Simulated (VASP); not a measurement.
# Lattice of Ba2CaTeO6 across functionals and dispersion corrections, part 2 of 3

Which functional gives the lattice of Ba2CaTeO6 as experiment finds it, and is a dearer one worth its cost? LASPH is on for some levels and off for others; the table marks which. The start is a computed cell from the Materials Project.

VASP 6.6.1, plane waves and PAW; the level of theory is named at each step.

So far. Step 2 (Relaxation with LDA): It ends with forces under 0.001 eV/Å and a pressure of -0.01 GPa. The conventional cell has a = 8.316 Å.

## Step 3: Relaxation with PBEsol

This step: PBEsol; plane waves and PAW (Ba_sv, Ca_sv, Te, O) (VASP 6.6.1).

PBEsol restores the gradient expansion of exchange and is tuned for the cells of solids.

Contents of INCAR:

```
SYSTEM = Ba2CaTeO6
PREC = Accurate
ENCUT = 560
EDIFF = 1E-06
NELM = 100
ISMEAR = -1
SIGMA = 0.05
LREAL = .FALSE.
ALGO = Normal
GGA = PS
NBANDS = 46
LORBIT = 11
LWAVE = .FALSE.
LCHARG = .FALSE.
KPAR = 8
IBRION = 2
NSW = 60
ISIF = 3
EDIFFG = -0.01
```

Contents of POSCAR:

```
Ba2CaTeO6
1.0
    0.0000000000      4.2543230000      4.2543230000
    4.2543230000      0.0000000000      4.2543230000
    4.2543230000      4.2543230000      0.0000000000
Ba Ca Te O
2 1 1 6
Direct
    0.7500000000      0.7500000000      0.7500000000
    0.2500000000      0.2500000000      0.2500000000
    0.0000000000      0.0000000000      0.0000000000
    0.5000000000      0.5000000000      0.5000000000
    0.7299290000      0.2700710000      0.7299290000
    0.7299290000      0.2700710000      0.2700710000
    0.7299290000      0.7299290000      0.2700710000
    0.2700710000      0.2700710000      0.7299290000
    0.2700710000      0.7299290000      0.7299290000
    0.2700710000      0.7299290000      0.2700710000
```

Contents of KPOINTS:

```
Automatic mesh
0
Gamma
5 5 5
0 0 0
```

PAW data sets: Ba_sv, Ca_sv, Te and O (PBE family, release 64).

Launch:

```
> mpirun -np 8 vasp_std
```

The log of the run:

```text
[banner, memory and clock lines left out]
running    8 mpi-ranks, on    1 nodes
 distrk:  each k-point on    1 cores,    8 groups
 distr:  one band on    1 cores,    1 groups

 POSCAR found type information on POSCAR BaCaTeO
 POSCAR found :  4 types and      10 ions
 [... a notice as in an earlier step ...]

 [... a notice as in an earlier step ...]

 LDA part: xc-table for (Slater+PW92), standard interpolation
 POSCAR, INCAR and KPOINTS ok, starting setup
 FFT: planning ... GRIDC
 FFT: planning ... GRID_SOFT
 FFT: planning ... GRID
 WAVECAR not read
 entering main loop
       N       E                     dE             d eps       ncg     rms          rms(c)
DAV:   1     0.590768994350E+03    0.59077E+03   -0.38376E+04   920   0.158E+03
DAV:   2    -0.332741569352E+02   -0.62404E+03   -0.60715E+03  1272   0.355E+02
DAV:   3    -0.734430428307E+02   -0.40169E+02   -0.39948E+02  1106   0.970E+01
DAV:   4    -0.748526003396E+02   -0.14096E+01   -0.14069E+01  1528   0.147E+01
DAV:   5    -0.748673691135E+02   -0.14769E-01   -0.14763E-01  1166   0.157E+00    0.248E+01
DAV:   6    -0.658091375206E+02    0.90582E+01   -0.46530E+01  1012   0.284E+01    0.135E+01
DAV:   7    -0.657543250466E+02    0.54812E-01   -0.33367E+00  1170   0.854E+00    0.524E+00
DAV:   8    -0.656889770205E+02    0.65348E-01   -0.21750E-01  1162   0.258E+00    0.149E+00
DAV:   9    -0.656820697081E+02    0.69073E-02   -0.38790E-02  1290   0.973E-01    0.510E-01
DAV:  10    -0.656830628976E+02   -0.99319E-03   -0.47421E-03  1282   0.349E-01    0.304E-01
DAV:  11    -0.656832026266E+02   -0.13973E-03   -0.56405E-04  1226   0.106E-01    0.175E-01
DAV:  12    -0.656833132549E+02   -0.11063E-03   -0.25766E-04  1222   0.930E-02    0.208E-02
DAV:  13    -0.656833087291E+02    0.45259E-05   -0.29880E-05  1114   0.287E-02    0.113E-02
DAV:  14    -0.656833097615E+02   -0.10324E-05   -0.30671E-06  1042   0.792E-03    0.387E-03
DAV:  15    -0.656833097163E+02    0.45232E-07   -0.28126E-07   680   0.275E-03
   1 F= -.65683310E+02 E0= -.65683310E+02  d E =-.656833E+02
 curvature:   0.00 expect dE= 0.000E+00 dE for cont linesearch  0.000E+00
 trial: gam= 0.00000 g(F)=  0.254E-02 g(S)=  0.258E+00 ort = 0.000E+00 (trialstep = 0.100E+01)
 search vector abs. value=  0.260E+00
 bond charge predicted
       N       E                     dE             d eps       ncg     rms          rms(c)
DAV:   1    -0.672932255248E+02   -0.16099E+01   -0.42637E+01   938   0.386E+01    0.108E+01
DAV:   2    -0.659117864554E+02    0.13814E+01   -0.52277E+00  1014   0.110E+01    0.256E+00
DAV:   3    -0.657318244330E+02    0.17996E+00   -0.38912E-01  1202   0.392E+00    0.109E+00
DAV:   4    -0.657025720539E+02    0.29252E-01   -0.19455E-01  1410   0.206E+00    0.374E-01
DAV:   5    -0.657045245498E+02   -0.19525E-02   -0.11796E-02  1282   0.543E-01    0.231E-01
DAV:   6    -0.657067737287E+02   -0.22492E-02   -0.23053E-03  1484   0.264E-01    0.118E-01
DAV:   7    -0.657071945854E+02   -0.42086E-03   -0.71426E-04  1494   0.122E-01    0.623E-02
DAV:   8    -0.657071715929E+02    0.22992E-04   -0.12215E-04  1222   0.770E-02    0.281E-02
DAV:   9    -0.657071742317E+02   -0.26388E-05   -0.93036E-06  1282   0.135E-02    0.926E-03
DAV:  10    -0.657071736750E+02    0.55675E-06   -0.22844E-07   600   0.313E-03
   2 F= -.65707174E+02 E0= -.65707174E+02  d E =-.238640E-01
[...]
3 F= -.65757651E+02 E0= -.65757651E+02  d E =-.743415E-01
[...]
4 F= -.65767476E+02 E0= -.65767476E+02  d E =-.982485E-02
 trial-energy change:   -0.009825  1 .order   -0.009799   -0.022731    0.003132
 step:   0.8009(harm=  0.8009)  dis= 0.01093  next Energy=   -65.767640 (dE=-0.999E-02)
 bond charge predicted
       N       E                     dE             d eps       ncg     rms          rms(c)
DAV:   1    -0.657680153145E+02   -0.53949E-03   -0.84659E-02   920   0.147E+00    0.176E-01
DAV:   2    -0.657677285137E+02    0.28680E-03   -0.27725E-03  1186   0.258E-01    0.561E-02
DAV:   3    -0.657676750779E+02    0.53436E-04   -0.14882E-04  1178   0.665E-02    0.217E-02
DAV:   4    -0.657676671397E+02    0.79382E-05   -0.59026E-05  1340   0.353E-02    0.842E-03
DAV:   5    -0.657676668258E+02    0.31386E-06   -0.51924E-06  1166   0.992E-03
   5 F= -.65767667E+02 E0= -.65767667E+02  d E =-.100157E-01
 curvature:  -0.44 expect dE=-0.354E-06 dE for cont linesearch -0.122E-07
 trial: gam=-0.00058 g(F)=  0.358E-07 g(S)=  0.772E-06 ort =-0.276E-04 (trialstep = 0.889E+00)
 search vector abs. value=  0.849E-06
 reached required accuracy - stopping structural energy minimisation
```

Run time: 74 s. Hardware: 8 MPI ranks of Intel Xeon 6975P-C (Granite Rapids), shared host; peak memory 3.3 GiB.

OUTCAR, selected parts (step 3):

```text
The static configuration has the point symmetry O_h .

 Found     10 irreducible k-points:

   NELECT =      72.0000    total number of electrons

 E-fermi :   4.2555

 k-point     1 :       0.0000    0.0000    0.0000
  band No.  band energies     occupation
    ...
     32       2.4269      2.00000
     33       2.4269      2.00000
     34       3.1322      2.00000
     35       3.1322      2.00000
     36       3.1322      2.00000
     37       6.3943      0.00000
     38       7.7664      0.00000
     39       7.7664      0.00000
     40       8.7332      0.00000
     41       8.7332      0.00000
    ...

 k-point     2 :       0.2000    0.0000    0.0000
  band No.  band energies     occupation
    ...
     32       2.3650      2.00000
     33       2.3650      2.00000
     34       2.9575      2.00000
     35       2.9575      2.00000
     36       3.0452      2.00000
     37       6.8553      0.00000
     38       8.1965      0.00000
     39       8.1965      0.00000
     40       8.7801      0.00000
     41       9.0399      0.00000
    ...

  Total        0.0073046      0.0073046      0.0073046      0.0000000     -0.0000000      0.0000000
  in kB        0.0791255      0.0791255      0.0791255      0.0000000     -0.0000000      0.0000000
  external PRESSURE =       0.0791255 kB  Pullay stress =       0.0000000 kB

  energy-cutoff  :      560.00
  volume of cell :      147.91
      direct lattice vectors                 reciprocal lattice vectors
    -0.000000000  4.197455932  4.197455932    -0.119119774  0.119119774  0.119119774
     4.197455932  0.000000000  4.197455932     0.119119774 -0.119119774  0.119119774
     4.197455932  4.197455932  0.000000000     0.119119774  0.119119774 -0.119119774

 POSITION                                       TOTAL-FORCE (eV/Angst)
 -----------------------------------------------------------------------------------
      6.29618      6.29618      6.29618        -0.000000      0.000000      0.000000
      2.09873      2.09873      2.09873        -0.000000      0.000000      0.000000
      0.00000      0.00000      0.00000        -0.000000      0.000000      0.000000
      4.19746      4.19746      4.19746        -0.000000      0.000000      0.000000
      4.19746      6.13615      4.19746        -0.000000      0.000352      0.000000
      2.25876      4.19746      4.19746        -0.000352      0.000000      0.000000
      4.19746      4.19746      6.13615        -0.000000      0.000000      0.000352
      4.19746      4.19746      2.25876        -0.000000      0.000000     -0.000352
      6.13615      4.19746      4.19746         0.000352      0.000000      0.000000
      4.19746      2.25876      4.19746        -0.000000     -0.000352      0.000000
 -----------------------------------------------------------------------------------
    total drift:                                0.000000      0.000000      0.000000

  FREE ENERGIE OF THE ION-ELECTRON SYSTEM (eV)
  ---------------------------------------------------
  free  energy   TOTEN  =       -65.7676668258 eV

  energy  without entropy=      -65.7676668258  energy(sigma->0) =      -65.76766683

 total charge
# of ion       s       p       d       tot
------------------------------------------
    1        1.996   5.616   0.259   7.871
    2        1.996   5.616   0.259   7.871
    3        2.038   5.889   0.333   8.260
    4        1.194   1.597   0.534   3.325
    5        1.561   3.455   0.000   5.016
    6        1.561   3.455   0.000   5.016
    7        1.561   3.455   0.000   5.016
    8        1.561   3.455   0.000   5.016
    9        1.561   3.455   0.000   5.016
   10        1.561   3.455   0.000   5.016
--------------------------------------------------
tot         16.589  39.447   1.385  57.421

[... 8 parts as in an earlier step ...]

[... 5 further parts left out ...]
```

CONTCAR:

```
Ba2CaTeO6
   1.00000000000000
    -0.0000000000000000    4.1974559322123772    4.1974559322123772
     4.1974559322123772    0.0000000000000000    4.1974559322123772
     4.1974559322123772    4.1974559322123772    0.0000000000000000
  Ba              Ca              Te              O
     2     1     1     6
Direct
     0.7500000000000000    0.7500000000000000    0.7500000000000000
     0.2500000000000000    0.2500000000000000    0.2500000000000000
     0.0000000000000000    0.0000000000000000    0.0000000000000000
     0.5000000000000000    0.5000000000000000    0.5000000000000000
     0.7309369824298404    0.2690630175701595    0.7309369824298404
     0.7309369824298404    0.2690630175701595    0.2690630175701595
     0.7309369824298404    0.7309369824298404    0.2690630175701595
     0.2690630175701595    0.2690630175701595    0.7309369824298404
     0.2690630175701595    0.7309369824298404    0.7309369824298404
     0.2690630175701595    0.7309369824298404    0.2690630175701595
```

The PAW data sets were made with PBE, which is usual practice but a small mismatch for other functionals.

Relaxation path:

```
step  energy less that of the first step (eV)  largest force (eV/Å)  pressure (GPa)  volume (Å³)
   1                                   0.0000                0.0938           -4.39       154.00
   2                                  -0.0239                0.6465            3.82       144.79
   3                                  -0.0743                0.2917           -0.15       148.83
   4                                  -0.0842                0.0395            0.03       147.78
   5                                  -0.0844                0.0004            0.01       147.91
```

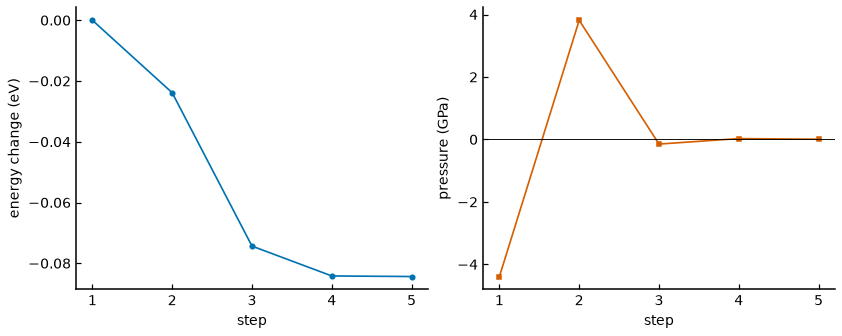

Energy and pressure along the relaxation.

```
conventional cell, symmetrised  before  after  change
                         a (Å)   8.509  8.395  -1.3 %
                         b (Å)   8.509  8.395  -1.3 %
                         c (Å)   8.509  8.395  -1.3 %
              volume (Å³/atom)   15.40  14.79  -4.0 %
```

The relaxed structure:

```xyz
10
Lattice="0.0000 4.1975 4.1975 4.1975 0.0000 4.1975 4.1975 4.1975 0.0000" Properties=species:S:1:pos:R:3 pbc="T T T"
Ba    6.2962    6.2962    6.2962
Ba    2.0987    2.0987    2.0987
Ca    0.0000    0.0000    0.0000
Te    4.1975    4.1975    4.1975
O     4.1975    6.1362    4.1975
O     2.2588    4.1975    4.1975
O     4.1975    4.1975    6.1362
O     4.1975    4.1975    2.2588
O     6.1362    4.1975    4.1975
O     4.1975    2.2588    4.1975
```

Numbers from this step:

```yaml
free_energy_toten: -65.7677 eV
fermi_energy: 4.255 eV
pressure: 0.007913 GPa
scf_cycles_over_all_ionic_steps: 48
gap_on_the_k_mesh: 3.262 eV
least_direct_gap_on_the_k_mesh: 3.262 eV
```

It ends at 14.79 Å³/atom, -4.0 % from the start, with 0.01 GPa left. The conventional cell has a = 8.395 Å.

## Step 4: Relaxation with r2SCAN

This step: r2SCAN; plane waves and PAW (Ba_sv, Ca_sv, Te, O) (VASP 6.6.1).

r2SCAN adds the kinetic-energy density, costs more than a GGA and is run with LASPH.

INCAR: that of step 3 with these lines changed.

```diff
@@ -9,3 +9,4 @@
 ALGO = Normal
-GGA = PS
+METAGGA = R2SCAN
+LASPH = .TRUE.
 NBANDS = 46
```

POSCAR is that of step 3.

KPOINTS is that of step 3.

Launch:

```
> mpirun -np 8 vasp_std
```

The log of the run:

```text
[banner, memory and clock lines left out]
running    8 mpi-ranks, on    1 nodes
[...]
[... a notice as in an earlier step ...]

 [... a notice as in an earlier step ...]

 LDA part: xc-table for (None), standard interpolation
 POSCAR, INCAR and KPOINTS ok, starting setup
[...]
entering main loop
       N       E                     dE             d eps       ncg     rms          rms(c)
DAV:   1     0.511053147424E+03    0.51105E+03   -0.39319E+04   920   0.162E+03
DAV:   2    -0.135028584409E+03   -0.64608E+03   -0.62857E+03  1264   0.367E+02
DAV:   3    -0.176742707227E+03   -0.41714E+02   -0.41495E+02  1154   0.999E+01
DAV:   4    -0.178235095918E+03   -0.14924E+01   -0.14886E+01  1568   0.152E+01
[...]
DAV:  14    -0.147473635115E+03    0.14759E-05   -0.86486E-06  1184   0.149E-02    0.108E-02
DAV:  15    -0.147473632557E+03    0.25580E-05   -0.11821E-06   716   0.665E-03    0.311E-03
DAV:  16    -0.147473632040E+03    0.51698E-06   -0.41909E-07   610   0.338E-03
   1 F= -.14747363E+03 E0= -.14747363E+03  d E =-.147474E+03
[... from here on, the cycles between the ionic steps are left out ...]
   2 F= -.14743858E+03 E0= -.14743858E+03  d E =0.350554E-01
   3 F= -.14754205E+03 E0= -.14754205E+03  d E =-.684135E-01
   4 F= -.14754204E+03 E0= -.14754204E+03  d E =-.684080E-01
   5 F= -.14754252E+03 E0= -.14754252E+03  d E =-.478479E-03
 trial-energy change:   -0.000478  1 .order   -0.000474   -0.000939   -0.000009
 step:   0.9024(harm=  0.9027)  dis= 0.00217  next Energy=  -147.542519 (dE=-0.479E-03)
 reached required accuracy - stopping structural energy minimisation
```

Wall time 3.5 min (8 MPI ranks); peak memory 3.5 GiB.

OUTCAR, selected parts (step 4):

```text
  Total        0.0414527      0.0414527      0.0414527     -0.0000000      0.0000000      0.0000000
  in kB        0.4435532      0.4435532      0.4435532     -0.0000000      0.0000000      0.0000000
  external PRESSURE =       0.4435532 kB  Pullay stress =       0.0000000 kB

 POSITION                                       TOTAL-FORCE (eV/Angst)
 -----------------------------------------------------------------------------------
      6.32199      6.32199      6.32199         0.000000      0.000000      0.000000
      2.10733      2.10733      2.10733         0.000000     -0.000000      0.000000
      0.00000      0.00000      0.00000        -0.000000      0.000000     -0.000000
      4.21466      4.21466      4.21466        -0.000000     -0.000000     -0.000000
      4.21466      6.14357      4.21466         0.000000      0.007179     -0.000000
      2.28576      4.21466      4.21466        -0.007179      0.000000      0.000000
      4.21466      4.21466      6.14357         0.000000      0.000000      0.007179
      4.21466      4.21466      2.28576         0.000000      0.000000     -0.007179
      6.14357      4.21466      4.21466         0.007179      0.000000     -0.000000
      4.21466      2.28576      4.21466         0.000000     -0.007179      0.000000
 -----------------------------------------------------------------------------------
    total drift:                                0.000000      0.000000      0.000000

  FREE ENERGIE OF THE ION-ELECTRON SYSTEM (eV)
  ---------------------------------------------------
  free  energy   TOTEN  =      -147.5425184722 eV

  energy  without entropy=     -147.5425184722  energy(sigma->0) =     -147.54251847

[... 2 parts as in an earlier step ...]

[... 2 further parts left out ...]
[key lines of the parts left out:]
E-fermi :   4.0384
```

The steps of the relaxation:

```
step  energy less that of the first step (eV)  largest force (eV/Å)  pressure (GPa)  volume (Å³)
   1                                   0.0000                0.5191           -3.98       154.00
   2                                   0.0351                0.8628            5.20       145.63
   3                                  -0.0684                0.0465           -0.18       150.11
   4                                  -0.0684                0.0590           -0.09       150.03
   5                                  -0.0689                0.0072            0.04       149.73
```

| conventional cell, symmetrised | before | after | change |
| --- | --- | --- | --- |
| a (Å) | 8.509 | 8.429 | -0.9 % |
| b (Å) | 8.509 | 8.429 | -0.9 % |
| c (Å) | 8.509 | 8.429 | -0.9 % |
| volume (Å³/atom) | 15.40 | 14.97 | -2.8 % |

Final coordinates:

```
Ba Ca Te O
1.0
     0.00000    4.21466    4.21466
     4.21466    0.00000    4.21466
     4.21466    4.21466    0.00000
Ba Ca Te O
2 1 1 6
Direct
  0.75000 0.75000 0.75000
  0.25000 0.25000 0.25000
  0.00000 0.00000 0.00000
  0.50000 0.50000 0.50000
  0.72883 0.27117 0.72883
  0.72883 0.27117 0.27117
  0.72883 0.72883 0.27117
  0.27117 0.27117 0.72883
  0.27117 0.72883 0.72883
  0.27117 0.72883 0.27117
```

It ends at 14.97 Å³/atom, -2.8 % from the start, with 0.04 GPa left. The conventional cell has a = 8.429 Å.

(Continued in part 3 of 3.)

[Lines on the potential files, build, host, timing and source positions are cut from VASP's logs without a mark.]

[Logs are printed without paths, hosts, clocks, repeated set-up lines and the standing remarks that a program may print on its own settings, such as how far it seeks lower states.]

[Hosts, paths, dates, database ids (printed as entryN), source tags and the programs' standing remarks are cut or masked in the printed files.]

[A measured line is paired with the nearest computed mode of its activity, which favours agreement.]

[In band tables of VASP the shares of atoms and orbitals are scaled to a sum of 1 inside the atoms' spheres.]
